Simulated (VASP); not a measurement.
# Native point defects of B2O

Which native defect is cheapest in B2O, and how does that change with the growth condition? The start is a cell from a database of measured crystal structures.

Method: PBEsol; plane waves and PAW (O, B), in the first sound run; inputs show where later runs differ, in VASP 6.6.1.

## (1) The host crystal

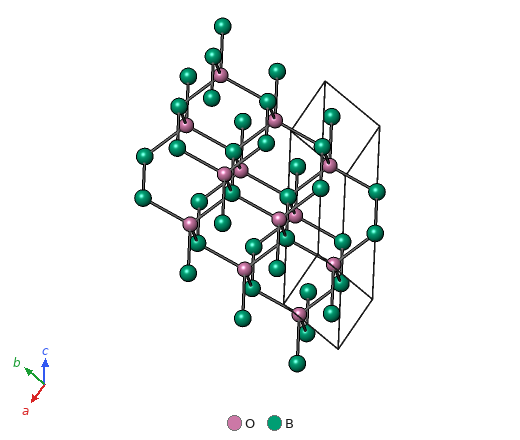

The cell as given, from a free direction (oxygen pink, boron teal). 2×3×1 cells are drawn. Some periodic images of atoms are drawn too.

## (2) Relaxing the host crystal

The later steps need the crystal at this functional's own lattice; a raised cutoff keeps the stress reliable while the cell changes.

INCAR

```
SYSTEM = B2O
PREC = Accurate
ENCUT = 520
EDIFF = 1E-06
NELM = 120
ISMEAR = 0
SIGMA = 0.05
LREAL = .FALSE.
ALGO = Normal
GGA = PS
NBANDS = 18
LORBIT = 11
LWAVE = .FALSE.
LCHARG = .FALSE.
KPAR = 8
IBRION = 2
NSW = 40
ISIF = 3
EDIFFG = -0.02
POTIM = 0.4
```

POSCAR

```
B2O
1.0
    2.8790000000      0.0000000000      0.0000000000
   -1.4395000000      2.4932871375      0.0000000000
    0.0000000000      0.0000000000      7.0520000000
O B
2 4
Direct
    0.3333333333      0.6666666667      0.6940000000
    0.6666666667      0.3333333333      0.3060000000
    0.3333333333      0.6666666667      0.9770000000
    0.6666666667      0.3333333333      0.0230000000
    0.0000000000      0.0000000000      0.6200000000
    0.0000000000      0.0000000000      0.3800000000
```

KPOINTS

```
Automatic mesh
0
Gamma
8 8 3
0 0 0
```

The projector-augmented-wave data sets are O and B (PBE family, release 64).

On the command line:

```bash
$ mpirun -np 8 vasp_std
```

Log:

```text
[banner, memory and clock lines left out]
running    8 mpi-ranks, on    1 nodes
 distrk:  each k-point on    1 cores,    8 groups
 distr:  one band on    1 cores,    1 groups

 POSCAR found type information on POSCAR O B
 POSCAR found :  2 types and       6 ions
|                                                                             |
|           W    W    AA    RRRRR   N    N  II  N    N   GGGG   !!!           |
|           W    W   A  A   R    R  NN   N  II  NN   N  G    G  !!!           |
|           W    W  A    A  R    R  N N  N  II  N N  N  G       !!!           |
|           W WW W  AAAAAA  RRRRR   N  N N  II  N  N N  G  GGG   !            |
|           WW  WW  A    A  R   R   N   NN  II  N   NN  G    G                |
|           W    W  A    A  R    R  N    N  II  N    N   GGGG   !!!           |
|                                                                             |
|     For optimal performance we recommend to set                             |
|       NCORE = 2 up to number-of-cores-per-socket                            |
|     NCORE specifies how many cores store one orbital (NPAR=cpu/NCORE).      |
|     This setting can greatly improve the performance of VASP for DFT.       |
|     The default, NCORE=1 might be grossly inefficient on modern             |
|     multi-core architectures or massively parallel machines. Do your        |
|     Unfortunately you need to use the default for GW and RPA                |
|     calculations (for HF NCORE is supported but not extensively tested      |
|     yet).                                                                   |
|                                                                             |

|                                                                             |
|               ----> ADVICE to this user running VASP <----                  |
|                                                                             |
|     You enforced a specific xc type in the INCAR file but a different       |
|     [... a line on the potential file left out ...]
|     I HOPE YOU KNOW WHAT YOU ARE DOING!                                     |
|                                                                             |

 LDA part: xc-table for (Slater+PW92), standard interpolation
 POSCAR, INCAR and KPOINTS ok, starting setup
 FFT: planning ... GRIDC
 FFT: planning ... GRID_SOFT
 FFT: planning ... GRID
 WAVECAR not read
 entering main loop
       N       E                     dE             d eps       ncg     rms          rms(c)
DAV:   1     0.755119310071E+02    0.75512E+02   -0.12470E+04   900   0.124E+03
DAV:   2    -0.390372422721E+02   -0.11455E+03   -0.11141E+03  1200   0.244E+02
DAV:   3    -0.436419917396E+02   -0.46047E+01   -0.45823E+01  1160   0.486E+01
DAV:   4    -0.436724050553E+02   -0.30413E-01   -0.30383E-01  1262   0.423E+00
DAV:   5    -0.436726070138E+02   -0.20196E-03   -0.20193E-03  1142   0.318E-01    0.907E+00
DAV:   6    -0.399506938888E+02    0.37219E+01   -0.73088E+00  1052   0.168E+01    0.445E+00
DAV:   7    -0.397058109457E+02    0.24488E+00   -0.29894E+00  1030   0.782E+00    0.207E+00
DAV:   8    -0.399623582616E+02   -0.25655E+00   -0.48115E+00  1028   0.875E+00    0.257E+00
DAV:   9    -0.396168161845E+02    0.34554E+00   -0.51069E-01  1018   0.416E+00    0.124E+00
DAV:  10    -0.395392092972E+02    0.77607E-01   -0.51573E-01  1072   0.316E+00    0.524E-01
DAV:  11    -0.395491805136E+02   -0.99712E-02   -0.18455E-01  1036   0.168E+00    0.693E-01
DAV:  12    -0.395324610971E+02    0.16719E-01   -0.68940E-02  1046   0.981E-01    0.522E-02
DAV:  13    -0.395325583434E+02   -0.97246E-04   -0.13003E-03  1064   0.237E-01    0.325E-02
DAV:  14    -0.395325644526E+02   -0.61093E-05   -0.26918E-05  1142   0.318E-02    0.250E-02
DAV:  15    -0.395325543021E+02    0.10151E-04   -0.13684E-04  1108   0.608E-02    0.127E-02
DAV:  16    -0.395325471971E+02    0.71050E-05   -0.35379E-05  1012   0.282E-02    0.246E-03
DAV:  17    -0.395325470266E+02    0.17049E-06   -0.87024E-07   520   0.677E-03
   1 F= -.39532547E+02 E0= -.39530999E+02  d E =-.395325E+02
 curvature:   0.00 expect dE= 0.000E+00 dE for cont linesearch  0.000E+00
 trial: gam= 0.00000 g(F)=  0.492E-02 g(S)=  0.134E+01 ort = 0.000E+00 (trialstep = 0.100E+01)
 search vector abs. value=  0.134E+01
 bond charge predicted
       N       E                     dE             d eps       ncg     rms          rms(c)
DAV:   1    -0.425947673903E+02   -0.30622E+01   -0.58736E+01   984   0.692E+01    0.116E+01
DAV:   2    -0.406610686198E+02    0.19337E+01   -0.11799E+01   978   0.258E+01    0.272E+00
DAV:   3    -0.404073386423E+02    0.25373E+00   -0.13914E+00  1040   0.858E+00    0.148E+00
DAV:   4    -0.403732095166E+02    0.34129E-01   -0.11513E-01   990   0.248E+00    0.833E-01
DAV:   5    -0.403621267870E+02    0.11083E-01   -0.33385E-02  1076   0.121E+00    0.280E-01
DAV:   6    -0.403607880499E+02    0.13387E-02   -0.10725E-02   996   0.697E-01    0.149E-01
DAV:   7    -0.403601755675E+02    0.61248E-03   -0.17328E-03   974   0.282E-01    0.258E-02
DAV:   8    -0.403601891740E+02   -0.13607E-04   -0.11403E-04  1066   0.799E-02    0.900E-03
DAV:   9    -0.403601889259E+02    0.24810E-06   -0.37224E-06  1022   0.151E-02
   2 F= -.40360189E+02 E0= -.40358294E+02  d E =-.827642E+00
[... from here on, the cycles between the ionic steps are left out ...]
   3 F= -.40374192E+02 E0= -.40372247E+02  d E =-.841645E+00
   4 F= -.40584105E+02 E0= -.40582892E+02  d E =-.209912E+00
   5 F= -.40695748E+02 E0= -.40694287E+02  d E =-.321556E+00
   6 F= -.40709745E+02 E0= -.40707126E+02  d E =-.335553E+00
   7 F= -.40777740E+02 E0= -.40776405E+02  d E =-.679945E-01
   8 F= -.40781392E+02 E0= -.40779690E+02  d E =-.716468E-01
   9 F= -.40830375E+02 E0= -.40828880E+02  d E =-.489830E-01
  10 F= -.40911556E+02 E0= -.40908395E+02  d E =-.130164E+00
  11 F= -.41008308E+02 E0= -.41006340E+02  d E =-.226916E+00
  12 F= -.41089945E+02 E0= -.41086643E+02  d E =-.816367E-01
  13 F= -.41157272E+02 E0= -.41154378E+02  d E =-.148963E+00
  14 F= -.41219652E+02 E0= -.41217700E+02  d E =-.623800E-01
  15 F= -.41239690E+02 E0= -.41237879E+02  d E =-.824184E-01
  16 F= -.41275935E+02 E0= -.41274756E+02  d E =-.362450E-01
  17 F= -.41284823E+02 E0= -.41283107E+02  d E =-.451329E-01
  18 F= -.41294412E+02 E0= -.41293571E+02  d E =-.547220E-01
  19 F= -.41318467E+02 E0= -.41317455E+02  d E =-.240553E-01
  20 F= -.41324663E+02 E0= -.41323835E+02  d E =-.302511E-01
  21 F= -.41324739E+02 E0= -.41323911E+02  d E =-.303270E-01
  22 F= -.41328045E+02 E0= -.41327217E+02  d E =-.330611E-02
  23 F= -.41328049E+02 E0= -.41327221E+02  d E =-.330982E-02
  24 F= -.41331328E+02 E0= -.41330500E+02  d E =-.327881E-02
  25 F= -.41334207E+02 E0= -.41333379E+02  d E =-.615770E-02
  26 F= -.41334292E+02 E0= -.41333464E+02  d E =-.624272E-02
  27 F= -.41336187E+02 E0= -.41335359E+02  d E =-.189522E-02
  28 F= -.41336187E+02 E0= -.41335359E+02  d E =-.189508E-02
  29 F= -.41336426E+02 E0= -.41335598E+02  d E =-.239428E-03
 trial-energy change:   -0.000239  1 .order   -0.000246   -0.000863    0.000371
 step:   0.8284(harm=  0.8368)  dis= 0.00242  next Energy=   -41.336483 (dE=-0.297E-03)
 bond charge predicted
       N       E                     dE             d eps       ncg     rms          rms(c)
DAV:   1    -0.413364755405E+02   -0.49300E-04   -0.15776E-02   900   0.967E-01    0.333E-02
DAV:   2    -0.413364864343E+02   -0.10894E-04   -0.30926E-04  1090   0.134E-01    0.149E-02
DAV:   3    -0.413364836025E+02    0.28318E-05   -0.11088E-05  1174   0.254E-02    0.711E-03
DAV:   4    -0.413364829780E+02    0.62451E-06   -0.17663E-06   620   0.107E-02
  30 F= -.41336483E+02 E0= -.41335655E+02  d E =-.296214E-03
 curvature:  -0.57 expect dE=-0.165E-04 dE for cont linesearch -0.228E-07
 trial: gam= 0.07096 g(F)=  0.239E-04 g(S)=  0.498E-05 ort =-0.627E-05 (trialstep = 0.112E+01)
 search vector abs. value=  0.329E-04
 reached required accuracy - stopping structural energy minimisation
```

It took 69 s on 8 MPI ranks of Intel Xeon 6975P-C (Granite Rapids), shared host; peak memory 1.6 GiB; 8.9 min of CPU time.

Lines that name or quote the potential files are left out of all logs, and their timing lines are given in words.

From OUTCAR (step 2):

```text
ion  position               nearest neighbor table
   1  0.333  0.667  0.694-   5 1.74   5 1.74   5 1.74   3 2.00
   2  0.667  0.333  0.306-   6 1.74   6 1.74   6 1.74   4 2.00
   3  0.333  0.667  0.977-   4 1.69   4 1.69   4 1.69   1 2.00
   4  0.667  0.333  0.023-   3 1.69   3 1.69   3 1.69   2 2.00
   5  0.000  0.000  0.620-   6 1.69   1 1.74   1 1.74   1 1.74
   6  0.000  0.000  0.380-   5 1.69   2 1.74   2 1.74   2 1.74

  LATTYP: Found a hexagonal cell.
 ALAT       =     2.8790000000
 C/A-ratio  =     2.4494616186

 Subroutine GETGRP returns: Found 12 space group operations
 (whereof 12 operations were pure point group operations)

The static configuration has the point symmetry D_3d.

 Found     25 irreducible k-points:

   k-points           NKPTS =     25   k-points in BZ     NKDIM =     25   number of bands    NBANDS=     18

   dimension x,y,z NGX =    24 NGY =   24 NGZ =   54
   dimension x,y,z NGXF=    48 NGYF=   48 NGZF=  108

   ENCUT  =  520.0 eV  38.22 Ry    6.18 a.u.   5.35  5.35 13.11*2*pi/ulx,y,z

   NELECT =      24.0000    total number of electrons

 k-points in reciprocal lattice and weights: Automatic mesh
   0.00000000  0.00000000  0.00000000       0.005
   0.12500000 -0.00000000  0.00000000       0.031
   0.25000000 -0.00000000  0.00000000       0.031
   0.37500000  0.00000000  0.00000000       0.031
   0.50000000 -0.00000000  0.00000000       0.016
   0.12500000  0.12500000  0.00000000       0.031
   0.25000000  0.12500000  0.00000000       0.062
   0.37500000  0.12500000  0.00000000       0.062
   0.25000000  0.25000000  0.00000000       0.031
[...]
0.25000000  0.25000000  0.33333333       0.062
   0.37500000  0.25000000  0.33333333       0.062

 average (electrostatic) potential at core
       1 -73.3419       2 -73.3419       3 -26.1095       4 -26.1095       5 -29.7639
       6 -29.7639

 E-fermi :   5.7747

 k-point     1 :       0.0000    0.0000    0.0000
  band No.  band energies     occupation
    ...
      7      -0.9212      2.00000
      8      -0.8202      2.00000
      9      -0.8202      2.00000
     10       1.6391      2.00000
     11       3.0350      2.00000
     12       9.1687      0.00000
     13       9.1687      0.00000
     14       9.2428      0.00000
     15       9.5332      0.00000
     16      10.8995      0.00000
    ...

 k-point     2 :       0.1250   -0.0000    0.0000
  band No.  band energies     occupation
    ...
      7      -1.6854      2.00000
      8      -1.3229      2.00000
      9      -1.0960      2.00000
     10       1.9429      2.00000
     11       3.2186      2.00000
     12       7.7282      0.00000
     13       8.3168      0.00000
     14       9.3288      0.00000
     15       9.9759      0.00000
     16      11.0931      0.00000
    ...

 k-point     3 :       0.2500   -0.0000    0.0000
  band No.  band energies     occupation
    ...
      8      -1.7473      2.00000
      9      -1.3666      2.00000
     10       2.6502      2.00000
     11       3.1715      2.00000
     12       4.9141      2.00000
     13       6.8657      0.00000
     14       8.4917      0.00000
     15      10.2890      0.00000
     16      11.4220      0.00000
     17      12.2628      0.00000
    ...

  Total       -0.0195183     -0.0195183      0.0035761     -0.0000000      0.0000000      0.0000000
  in kB       -0.6343737     -0.6343737      0.1162296     -0.0000000      0.0000000      0.0000000
  external PRESSURE =      -0.3841726 kB  Pullay stress =       0.0000000 kB

  energy-cutoff  :      520.00
  volume of cell :       49.30
      direct lattice vectors                 reciprocal lattice vectors
     2.557802372  0.000000000  0.000000000     0.390960619  0.225721219 -0.000000000
    -1.278901186  2.215121832  0.000000000    -0.000000000  0.451442438 -0.000000000
    -0.000000000  0.000000000  8.700451631    -0.000000000 -0.000000000  0.114936562

 POSITION                                       TOTAL-FORCE (eV/Angst)
 -----------------------------------------------------------------------------------
     -0.00000      1.47675      5.75789        -0.000000      0.000000      0.006683
      1.27890      0.73837      2.94256         0.000000     -0.000000     -0.006683
     -0.00000      1.47675      8.44260         0.000000     -0.000000     -0.010356
      1.27890      0.73837      0.25785        -0.000000      0.000000      0.010356
     -0.00000      0.00000      5.21827         0.000000     -0.000000     -0.012555
     -1.27890      2.21512      3.48218        -0.000000      0.000000      0.012555
 -----------------------------------------------------------------------------------
    total drift:                               -0.000000     -0.000000      0.000000

  FREE ENERGIE OF THE ION-ELECTRON SYSTEM (eV)
  ---------------------------------------------------
  free  energy   TOTEN  =       -41.3364829780 eV

  energy  without entropy=      -41.3348267043  energy(sigma->0) =      -41.33565484

 reached required accuracy - stopping structural energy minimisation

 total charge
# of ion       s       p       d       tot
------------------------------------------
    1        1.553   3.569   0.000   5.122
    2        1.553   3.569   0.000   5.122
    3        0.810   1.279   0.000   2.088
    4        0.810   1.279   0.000   2.088
    5        0.656   1.192   0.000   1.847
    6        0.656   1.192   0.000   1.847
--------------------------------------------------
tot          6.037  12.079   0.000  18.116

[... 3 further parts left out ...]
```

The k-mesh is coarse for a metal. The PAW data sets were made with PBE, which is usual practice but a small mismatch for other functionals. The run keeps the 12 symmetry operations of its start, so it cannot find a distortion of lower symmetry.

Relaxation path (22 of 30):

```
step  energy less that of the first step (eV)  largest force (eV/Å)  pressure (GPa)  volume (Å³)
   1                                   0.0000                0.1659          -22.70        50.62
   2                                  -0.8276                0.8634            0.97        43.88
   4                                  -1.0516                0.6228            3.05        43.23
   5                                  -1.1632                0.9334           -2.91        43.36
   7                                  -1.2452                0.9447            2.92        42.85
   8                                  -1.2488                1.0303            4.12        42.74
   9                                  -1.2978                0.9926            5.25        42.81
  11                                  -1.4758                0.5305           12.90        43.11
  12                                  -1.5574                0.7115            9.65        44.16
  13                                  -1.6247                1.0142            3.95        46.28
  15                                  -1.7071                0.9087           -2.39        48.54
  16                                  -1.7434                0.4788           -0.11        48.59
  18                                  -1.7619                0.2679            3.66        48.69
  19                                  -1.7859                0.1271            1.61        49.49
  20                                  -1.7921                0.1808            0.29        50.02
  22                                  -1.7955                0.2104           -0.81        50.15
  23                                  -1.7955                0.2013           -0.78        50.15
  24                                  -1.7988                0.1287           -0.67        49.97
  26                                  -1.8017                0.1510           -0.44        49.58
  27                                  -1.8036                0.0570            0.38        49.25
  29                                  -1.8039                0.0415           -0.19        49.31
  30                                  -1.8039                0.0126           -0.04        49.30
```

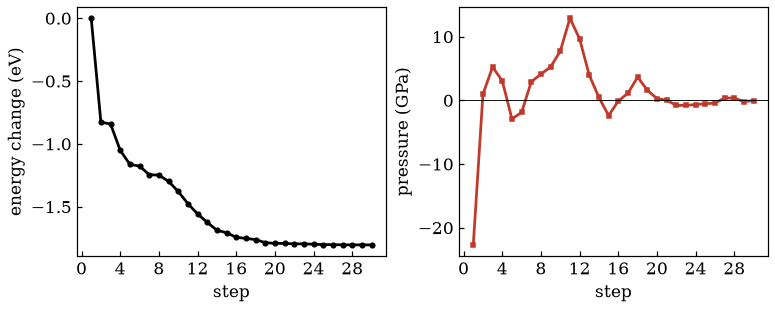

Energy and pressure along the relaxation.

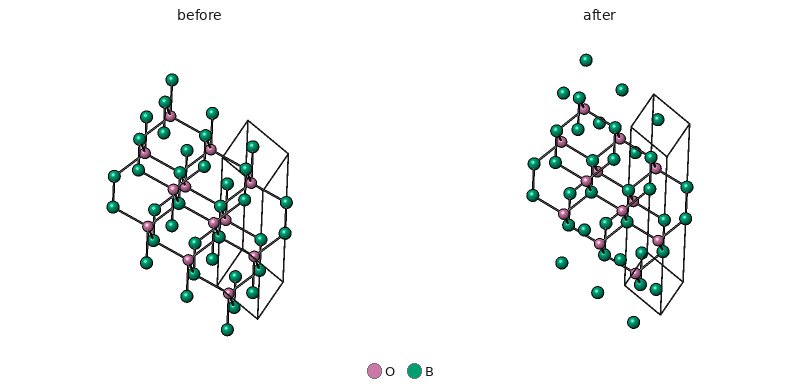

The structure before and after the relaxation, drawn at the same scale. Bonds to atoms that aren't drawn are left out.

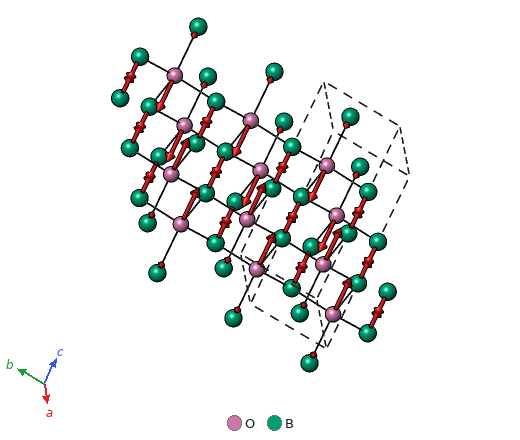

Displacements in the relaxation, exaggerated, measured against the changing cell; the longest in the cell stands for 0.28 Å. 2×3×1 cells are drawn. Some periodic images of atoms are drawn too.

```
     cell as run  before  after   change
           a (Å)   2.879  2.558  -11.2 %
           b (Å)   2.879  2.558  -11.2 %
           c (Å)   7.052  8.700  +23.4 %
volume (Å³/atom)    8.44   8.22   -2.6 %
```

The atoms that moved most (Å, as changes of fractional coordinates times the final cell):

```
atom     dx     dy      dz  length
  O2  0.000  0.000   0.280   0.280
  O1  0.000  0.000  -0.280   0.280
  B6  0.000  0.000   0.176   0.176
  B5  0.000  0.000  -0.176   0.176
  B3  0.000  0.000  -0.058   0.058
  B4  0.000  0.000   0.058   0.058
```

Final coordinates:

```xyz
6
Lattice="2.5578 0.0000 0.0000 -1.2789 2.2151 0.0000 0.0000 0.0000 8.7005" Properties=species:S:1:pos:R:3 pbc="T T T"
O     0.0000    1.4767    5.7579
O     1.2789    0.7384    2.9426
B     0.0000    1.4767    8.4426
B     1.2789    0.7384    0.2579
B     0.0000    0.0000    5.2183
B     0.0000    0.0000    3.4822
```

This step gave:

- electronic cycles: 209
- electrons: 24
- free energy (TOTEN): -41.34 eV
- energy at zero smearing: -41.34 eV
- Fermi energy: 5.775 eV
- metallic: yes

The run ended after 30 ionic steps, 1.804 eV below its first step, once forces and stress met EDIFFG = -0.02.

An edge changed by 23 % against the database cell. In a metal the coarse mesh may share the blame.

(Continued in part 2 of 10.)

[Lines on the potential files, build, host, timing and source positions are cut from VASP's logs without a mark.]

[Logs are printed without paths, hosts, clocks, repeated set-up lines and the standing remarks that a program may print on its own settings, such as how far it seeks lower states.]

[Hosts, paths, dates, database ids (printed as entryN), source tags and the programs' standing remarks are cut or masked in the printed files.]

[Runs that stopped without an error message from VASP are left out.]

[In band tables of VASP the shares of atoms and orbitals are scaled to a sum of 1 inside the atoms' spheres.]
